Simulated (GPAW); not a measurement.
# Magnetic state of Sr3Cr2O8 from several starts

A self-consistent run ends on one state, which hangs on the start. Several orders of Sr3Cr2O8 are started in GPAW and their energies compared.

Program: GPAW 26.7.0. Level of theory: PBE with U = 3.5 eV on Cr d; plane waves with GPAW's PAW setups, scalar-relativistic. Results are calculated unless marked as measured.

## Step 1: The structure

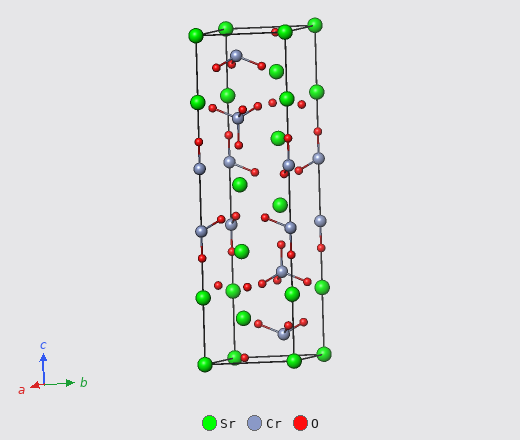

The starting structure, seen slightly off an axis (strontium green, chromium light blue, oxygen red). This picture shows the conventional cell, with its axes. Some periodic images of atoms are drawn too.

## Step 2: Start 1: ferro ++

Parallel moments need no larger cell; this start tests for a ferromagnetic state only. A Hubbard U of customary size acts on the open shell; it was not fitted to this crystal.

The input, order1.py:

```python
import json
import numpy as np
from ase import Atoms
from ase.parallel import paropen, parprint
from gpaw import GPAW

atoms = Atoms(['Sr', 'Sr', 'Sr', 'Cr', 'Cr', 'O', 'O', 'O', 'O', 'O', 'O', 'O', 'O'],
    cell=[[2.781, 1.6056111, 6.74033],
         [-2.781, 1.6056111, 6.74033],
         [0.0, -3.2112222, 6.74033]],
    scaled_positions=[[0.0, 0.0, 0.0],
         [0.203, 0.203, 0.203],
         [0.797, 0.797, 0.797],
         [0.405, 0.405, 0.405],
         [0.595, 0.595, 0.595],
         [0.323, 0.323, 0.323],
         [0.677, 0.677, 0.677],
         [0.733, 0.225, 0.733],
         [0.733, 0.733, 0.225],
         [0.225, 0.733, 0.733],
         [0.267, 0.775, 0.267],
         [0.775, 0.267, 0.267],
         [0.267, 0.267, 0.775]],
    pbc=True,
    magmoms=[0.0, 0.0, 0.0, 3.0, 3.0, 0.0, 0.0, 0.0, 0.0, 0.0, 0.0, 0.0, 0.0])
atoms.calc = GPAW(mode={'name': 'pw', 'ecut': 700},
    xc='PBE',
    kpts={'size': (6, 6, 6), 'gamma': True},
    occupations={'name': 'fermi-dirac', 'width': 0.1},
    convergence={'density': 1e-05, 'energy': 1e-05},
    maxiter=200,
    setups={'Cr': ':d,3.5'},
    symmetry={'tolerance': 1e-4},
    txt='order1.txt')
e = atoms.get_potential_energy(force_consistent=True)
res = {'free_energy': e, 'energy_sigma0': atoms.get_potential_energy(), 'fermi_energy': atoms.calc.get_fermi_level()}
res['moments'] = atoms.get_magnetic_moments().tolist()
res['total'] = atoms.get_magnetic_moment()
parprint('site moments (muB):', np.round(res['moments'], 3))
parprint(f"total moment: {res['total']:.3f} muB")
parprint(f'free energy: {e:.6f} eV')
atoms.calc.write('order1.gpw')
with paropen('results.json', 'w') as f:
    json.dump(res, f)
```

Started as:

```console
OMP_NUM_THREADS=1 mpirun -n 4 gpaw python order1.py > order1.log
```

Numbers of over 12 decimals in the logs are rounded to 6 here.

The program printed:

```text
site moments (muB): [-2.000e-03  1.000e-03  1.000e-03  1.437e+00  1.437e+00 -6.500e-02
 -6.500e-02 -7.900e-02 -7.900e-02 -7.900e-02 -7.900e-02 -7.900e-02
 -7.900e-02]
total moment: 2.000 muB
free energy: -89.294265 eV

--- order1.txt ---
Input parameters:
  mode=PW(ecut=700),
  convergence={'density': 1e-05, 'energy': 1e-05},
  kpts=MonkhorstPack(size=(6, 6, 6), gamma=True),
  maxiter=200,
  occupations=Occupations(name='fermi-dirac', width=0.1),
  setups={'Cr': ':d,3.5'},
  symmetry=Symmetry(tolerance=0.0001),
  xc=XC(name='PBE')

Diagonalizing LCAO Hamiltonian
Converting LCAO to pw mode

            Sr

            O
            O
            Cr
        O      O

        O      O
           OCr

            O

            Sr

            Sr

Atoms  # Å, Bohr magnetons
|    | symbol |         x |         y |         z |    initial magnetic moments |
|----|--------|-----------|-----------|-----------|-----------------------------|
|  0 |     Sr |  0.000000 |  0.000000 |  0.000000 | ( 0.0000,  0.0000,  0.0000) |
|  1 |     Sr | -0.000000 | -0.000000 |  4.104861 | ( 0.0000,  0.0000,  0.0000) |
|  2 |     Sr | -0.000000 | -0.000000 | 16.116129 | ( 0.0000,  0.0000,  0.0000) |
|  3 |     Cr | -0.000000 | -0.000000 |  8.189501 | ( 0.0000,  0.0000,  3.0000) |
|  4 |     Cr |  0.000000 |  0.000000 | 12.031489 | ( 0.0000,  0.0000,  3.0000) |
|  5 |      O | -0.000000 | -0.000000 |  6.531380 | ( 0.0000,  0.0000,  0.0000) |
|  6 |      O |  0.000000 | -0.000000 | 13.689610 | ( 0.0000,  0.0000,  0.0000) |
|  7 |      O |  1.412748 | -0.815650 | 11.397898 | ( 0.0000,  0.0000,  0.0000) |
|  8 |      O |  0.000000 |  1.631301 | 11.397898 | ( 0.0000,  0.0000,  0.0000) |
|  9 |      O | -1.412748 | -0.815650 | 11.397898 | ( 0.0000,  0.0000,  0.0000) |
| 10 |      O | -1.412748 |  0.815650 |  8.823092 | ( 0.0000,  0.0000,  0.0000) |
| 11 |      O |  1.412748 |  0.815650 |  8.823092 | ( 0.0000,  0.0000,  0.0000) |
| 12 |      O | -0.000000 | -1.631301 |  8.823092 | ( 0.0000,  0.0000,  0.0000) |

Unit cell  # Å
| periodic |         x |         y |        z |  lengths |    angles |
|----------|-----------|-----------|----------|----------|-----------|
|      yes |  2.781000 |  1.605611 | 6.740330 | 7.466190 | 43.737186 |
|      yes | -2.781000 |  1.605611 | 6.740330 | 7.466190 | 43.737186 |
|      yes |  0.000000 | -3.211222 | 6.740330 | 7.466190 | 43.737186 |

Number of symmetries: 12

BZ-sampling:
  Number of BZ points: 216
  Number of IBZ points: 32

  Monkhorst-Pack size: [6, 6, 6]
  Monkhorst-Pack shift: [0.083333, 0.083333, 0.083333]

K-points  # in reciprocal-cell coordinates
|     |                                coordinates |     weight |
|-----|--------------------------------------------|------------|
|   0 | (  0.00000000,   0.00000000,   0.00000000) | 0.00462963 |
|   1 | (  0.16666667,   0.00000000,  -0.16666667) | 0.02777778 |
|   2 | (  0.16666667,   0.00000000,   0.00000000) | 0.02777778 |
|   3 | (  0.16666667,   0.16666667,  -0.16666667) | 0.02777778 |
|   4 | (  0.16666667,   0.16666667,   0.00000000) | 0.02777778 |
|   5 | (  0.16666667,   0.16666667,   0.16666667) | 0.00925926 |
|   6 | (  0.33333333,  -0.16666667,  -0.16666667) | 0.02777778 |
|   7 | (  0.33333333,   0.00000000,  -0.33333333) | 0.02777778 |
|   8 | (  0.33333333,   0.00000000,  -0.16666667) | 0.05555556 |
|   9 | (  0.33333333,   0.00000000,   0.00000000) | 0.02777778 |
| ... |                                            |            |
|  31 | (  0.50000000,   0.50000000,   0.50000000) | 0.00462963 |

Plane wave coefficients: 7610
Cutoff: 700.0 eV

Spin-components: 2 (collinear spins)
Bands:           62
Projectors:      67
Spin-degeneracy: 1
Datatype:        complex128

Parallelization:
  kpt:    4
  domain: 1
  band:   1

Density:
  Valence electrons: 90.0
  Components: 2
  Grid points: [48 48 48]
  Charge: 0.0  # |e|

Potential:
  Grid points: [48 48 48]

species:
  Sr:
    name:    Strontium
    Z:       38.0
    valence: 10
    core:    28
    charge:  0.0  # [|e|]
    compensation charges:
      type: gauss
      rc: 0.40  # [Å]
      lmax: 2
    cutoffs:
      filter: 2.39  # [Å]
      core: 1.85  # [Å]
    projectors
    | kind |    occ | energy [eV] | rcut [Å] |
    |------|--------|-------------|----------|
    |   4s |  2.000 |     -40.883 |    1.291 |
    |   5s |  2.000 |      -3.525 |    1.291 |
    |   4p |  6.000 |     -22.826 |    1.291 |
    |    p |        |       4.386 |    1.291 |
    |    d |        |       0.000 |    1.254 |

    Using partial waves for Sr as LCAO basis

  Cr:
    name:    Chromium
    Z:       24.0
    valence: 6
    core:    18
    charge:  0.0  # [|e|]
    Hubbard: {U: 3.5,  # eV
              l: 2,
              scale: True}
    compensation charges:
      type: gauss
      rc: 0.35  # [Å]
      lmax: 2
    cutoffs:
      filter: 2.14  # [Å]
      core: 3.04  # [Å]
    projectors
    | kind |    occ | energy [eV] | rcut [Å] |
    |------|--------|-------------|----------|
    |   4s |  1.000 |      -4.007 |    1.164 |
    |   4p |  0.000 |      -0.989 |    1.217 |
    |   3d |  5.000 |      -2.913 |    1.111 |
    |    s |        |      23.205 |    1.164 |
    |    p |        |      26.223 |    1.217 |
    |    d |        |      24.299 |    1.111 |

    Using partial waves for Cr as LCAO basis

  O:
    name:    Oxygen
    Z:       8.0
    valence: 6
    core:    2
    charge:  0.0  # [|e|]
    compensation charges:
      type: gauss
      rc: 0.21  # [Å]
      lmax: 2
    cutoffs:
      filter: 1.17  # [Å]
      core: 0.83  # [Å]
    projectors
    | kind |    occ | energy [eV] | rcut [Å] |
    |------|--------|-------------|----------|
    |   2s |  2.000 |     -23.961 |    0.688 |
    |   2p |  4.000 |      -9.029 |    0.598 |
    |    s |        |       3.251 |    0.688 |
    |    p |        |      18.182 |    0.598 |
    |    d |        |       0.000 |    0.619 |

    Using partial waves for O as LCAO basis

Reference energy: -332981.883332  # eV

eigensolver:
  PPCG
  Converge bands: occupied
  niter=2

density mixing:
  MSR1-Mixer
  Pratt-step length: 0.05
  Maximum mixing coefficient: 0.75
  Old densities: 10
  SVD Regularization: 0.005
  Good broyden scale: 1.0
  Trust region scale: 1.0
  Backstep threshold: 4.0
  History deletion threshold: 6.0
  Fourier metric: weight=20.0, sigma=0.015

occupation numbers:
  Fermi-Dirac:
    width: 0.1000  # eV

poisson solver:
  ecut: 5600.0  # eV

xc functional:
  name: PBE with 2 nearest neighbor stencil

convergence criteria:
- Maximum integral of absolute [dens]ity change: 1e-05 electrons / valence electron
- Maximum [total energy] change in last 3 cyles: 1e-05 eV / valence electron
- Maximum integral of absolute [eigenst]ate change: 4e-08 eV^2 / valence electron
maximum number of iterations: 200

SCF iterations
|iter     |      energy | eigst |  dens |  magmom |
|---------|-------------|-------|-------|---------|
|iter:   1|       0s |  -97.006274 | +0.41 |       |  +5.9812|
|iter:   2|      49s |  -93.341042 | -0.88 | -0.71 |  +5.7821|
|iter:   3|      98s |  -88.851726 | -0.63 | -0.80 |  +4.7820|
|iter:   4|     147s |  -88.775716 | -1.26 | -1.10 |  +3.8856|
|iter:   5|     197s |  -88.876253 | -1.78 | -1.25 |  +3.1876|
|iter:   6|     246s |  -89.150846 | -2.02 | -1.50 |  +2.3665|
|iter:   7|     295s |  -89.156873 | -2.42 | -1.85 |  +2.0609|
|iter:   8|     344s |  -89.180050 | -3.35 | -2.27 |  +2.0045|
|iter:   9|     393s |  -89.202452 | -3.43 | -2.45 |  +1.9843|
|iter:  10|     443s |  -89.204870 | -3.97 | -2.66 |  +1.9872|
|iter:  11|     491s |  -89.205168 | -4.10 | -2.84 |  +2.0016|
|iter:  12|     541s |  -89.205478c| -4.97 | -3.30 |  +2.0015|
|iter:  13|     589s |  -89.205526c| -5.40 | -3.68 |  +2.0004|
|iter:  14|     636s |  -89.205506c| -6.00 | -4.04 |  +1.9997|
|iter:  15|     683s |  -89.205501c| -6.45 | -4.55 |  +1.9999|
|iter:  16|     730s |  -89.205502c| -6.94 | -5.05c|  +2.0000|
|iter:  17|     777s |  -89.205502c| -7.40c| -5.25c|  +2.0000|

Converged in 17 steps
Energy contributions relative to reference atoms: (reference = -332981.883332)

Energy contributions:
  Kinetic:          49.323453
  Coulomb:         -65.842800
  Zero:              1.727115
  External:          0.000000
  Xc:              -74.324506
  Entropy:          -0.177527
  Spinorbit:         0.000000
  ----------------------------
  Free energy:     -89.294265
  Extrapolated:    -89.205502

dipole moment: (0.000000, 0.000000, -79.361877)  # |e|*Ang

Total magnetic moment: (0.000000, 0.000000, 2.000002)

Local magnetic moments
|        x |        y |         z |
|----------|----------|-----------|
| 0.000000 | 0.000000 | -0.001697 |  # Sr   0
| 0.000000 | 0.000000 |  0.000934 |  # Sr   1
| 0.000000 | 0.000000 |  0.000934 |  # Sr   2
| 0.000000 | 0.000000 |  1.437193 |  # Cr   3
| 0.000000 | 0.000000 |  1.437193 |  # Cr   4
| 0.000000 | 0.000000 | -0.064659 |  # O    5
| 0.000000 | 0.000000 | -0.064659 |  # O    6
| 0.000000 | 0.000000 | -0.079164 |  # O    7
| 0.000000 | 0.000000 | -0.079164 |  # O    8
| 0.000000 | 0.000000 | -0.079164 |  # O    9
| 0.000000 | 0.000000 | -0.079164 |  # O   10
| 0.000000 | 0.000000 | -0.079164 |  # O   11
| 0.000000 | 0.000000 | -0.079164 |  # O   12

Fermi level: 5.290
Eigenvalues  # (at kpt = [0.000, 0.000, 0.000])
| band index |      eig [eV] | occ [0-1] |      eig [eV] | occ [0-1] |
|------------|---------------|-----------|---------------|-----------|
|          0 |       -28.216 |     1.000 |       -28.218 |     1.000 |
|        ... |               |           |               |           |
|         37 |         2.929 |     1.000 |         2.850 |     1.000 |
|         38 |         3.536 |     1.000 |         3.409 |     1.000 |
|         39 |         3.536 |     1.000 |         3.409 |     1.000 |
|         40 |         3.585 |     1.000 |         3.450 |     1.000 |
|         41 |         3.586 |     1.000 |         3.450 |     1.000 |
|         42 |         3.886 |     1.000 |         3.696 |     1.000 |
|         43 |         4.169 |     1.000 |         3.973 |     1.000 |
|         44 |         5.092 |     0.879 |         8.530 |     0.000 |
|         45 |         5.093 |     0.877 |         8.530 |     0.000 |
|         46 |         5.291 |     0.496 |         8.665 |     0.000 |
|         47 |         5.293 |     0.493 |         8.667 |     0.000 |
|         48 |         7.993 |     0.000 |         8.675 |     0.000 |
|         49 |         8.245 |     0.000 |         9.058 |     0.000 |
|         50 |         8.247 |     0.000 |         9.058 |     0.000 |
|         51 |         8.371 |     0.000 |         9.229 |     0.000 |
|         52 |         8.387 |     0.000 |         9.261 |     0.000 |
|        ... |               |           |               |           |
|         61 |        12.701 |     0.000 |        12.730 |     0.000 |

No gap
No difference between direct/indirect transitions
```

Run time: 14 min. Hardware: 4 MPI ranks of Arm Neoverse N1, shared host; peak memory 2.5 GiB.

Spin moment in the augmentation sphere by atom:

| atom | spin moment in the augmentation sphere (μB) |
| --- | --- |
| Sr1 | 0.00 |
| Sr2 | 0.00 |
| Sr3 | 0.00 |
| Cr4 | 1.44 |
| Cr5 | 1.44 |
| O6 | -0.06 |
| O7 | -0.06 |
| O8 | -0.08 |
| O9 | -0.08 |
| O10 | -0.08 |
| O11 | -0.08 |
| O12 | -0.08 |
| O13 | -0.08 |

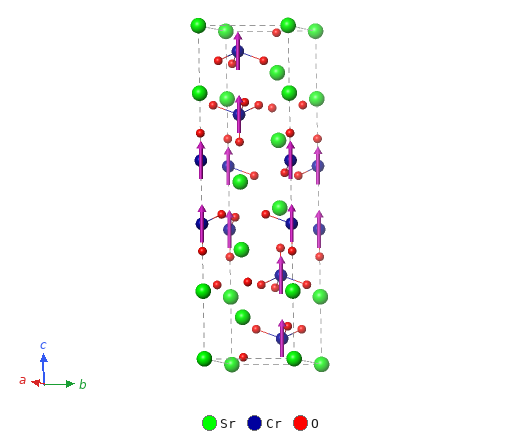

Spin moment in the augmentation sphere as arrows, the longest 1.44 μB. Up and down stand for the sign. Arrows give size and sign along the axis of quantisation, drawn up and down the page. Some periodic images of atoms are drawn too.

Numbers from this step:

```
magnetization : 2.000 μB
final state   : ferromagnetic
```

After 17 cycles the largest moment stands at 1.44 μB.

[end of part 1 of 2]

[Logs and program files are shortened in this print: banners, set-up blocks, solver, clock and traceback lines can be left out without a mark of their own.]

[Logs are printed without paths, hosts, clocks, repeated set-up lines and the standing remarks that a program may print on its own settings, such as how far it seeks lower states.]

[Hosts, paths, dates, database ids (printed as entryN), source tags and the programs' standing remarks are cut or masked in the printed files.]

[Where a cell is said to come from a database of computed structures, the database is the Materials Project.]
